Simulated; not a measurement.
The system is CsS3Br (model structure), space group R3m.

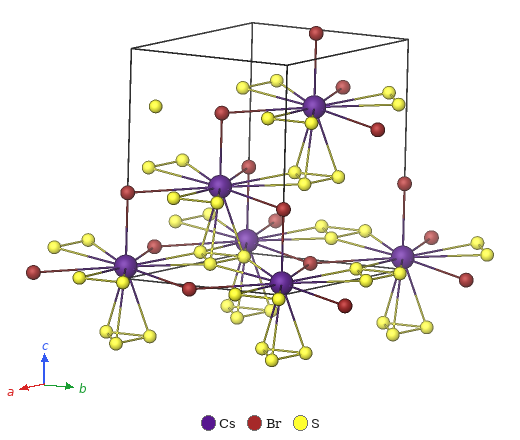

The structure (caesium purple, bromine red, sulfur yellow). Bonds to atoms that aren't drawn are left out. Some periodic images of atoms are drawn too.

The structure is trigonal, space group R3m (No. 160). Conventional cell: a = 7.609 Å, b = 7.609 Å, c = 11.078 Å, α = 90.00°, β = 90.00°, γ = 120.00°. Nearest to Cs lie 4 Br at 3.55 to 4.40 Å and 9 S at 3.62 to 3.94 Å. Nearest to Br lie 3 S at 3.19 Å and 4 Cs at 3.55 to 4.40 Å. Nearest to S lie 2 S at 2.13 Å and 3 Cs at 3.62 to 3.94 Å. All Cl replaced by Br and O replaced by S in the R3m structure of CsClO3. Farther neighbours and most contacts between anions are not listed.

```xyz
5
Lattice="3.8044 2.1965 3.6927 -3.8044 2.1965 3.6927 0.0000 -4.3930 3.6927" Properties=species:S:1:pos:R:3 pbc="T T T"
Cs    0.0000    0.0000    0.5782
Br    0.0000    0.0000    4.1302
S    -2.7409   -1.5824    4.5564
S     0.0000    3.1649    4.5564
S     2.7409   -1.5824    4.5564
```

Level of theory: DFT, PBE, plane-wave PAW, default files, scalar-relativistic, static field response by perturbation theory with local fields. Run with cutoff 420 eV, 5×5×5 k-mesh, fixed occupations, dielectric field_mesh: kpoints, k spacing 0.25 Å⁻¹, paw, geometry relaxed.

**Question.** Give the ε∞ with local fields at this level of theory.

With one main axis (trigonal system), two principal values must be equal and the third, along that axis, is free. The principal values of the ε∞ with local fields are 2.68, 4.49 and 4.49.

ε∞ with local fields:

```
4.49 0.00 0.00
0.00 4.49 0.00
0.00 0.00 2.68
```

Run time: 49 s on 2 threads of Arm Neoverse V2, shared host (dielectric response, PBE, CsS3Br, 5 atoms, k-mesh 5×5×5, cutoff 420 eV).

[Logs are printed without paths, hosts, clocks, repeated set-up lines and the standing remarks that a program may print on its own settings, such as how far it seeks lower states.]

[Hosts, paths, dates, database ids (printed as entryN), source tags and the programs' standing remarks are cut or masked in the printed files.]
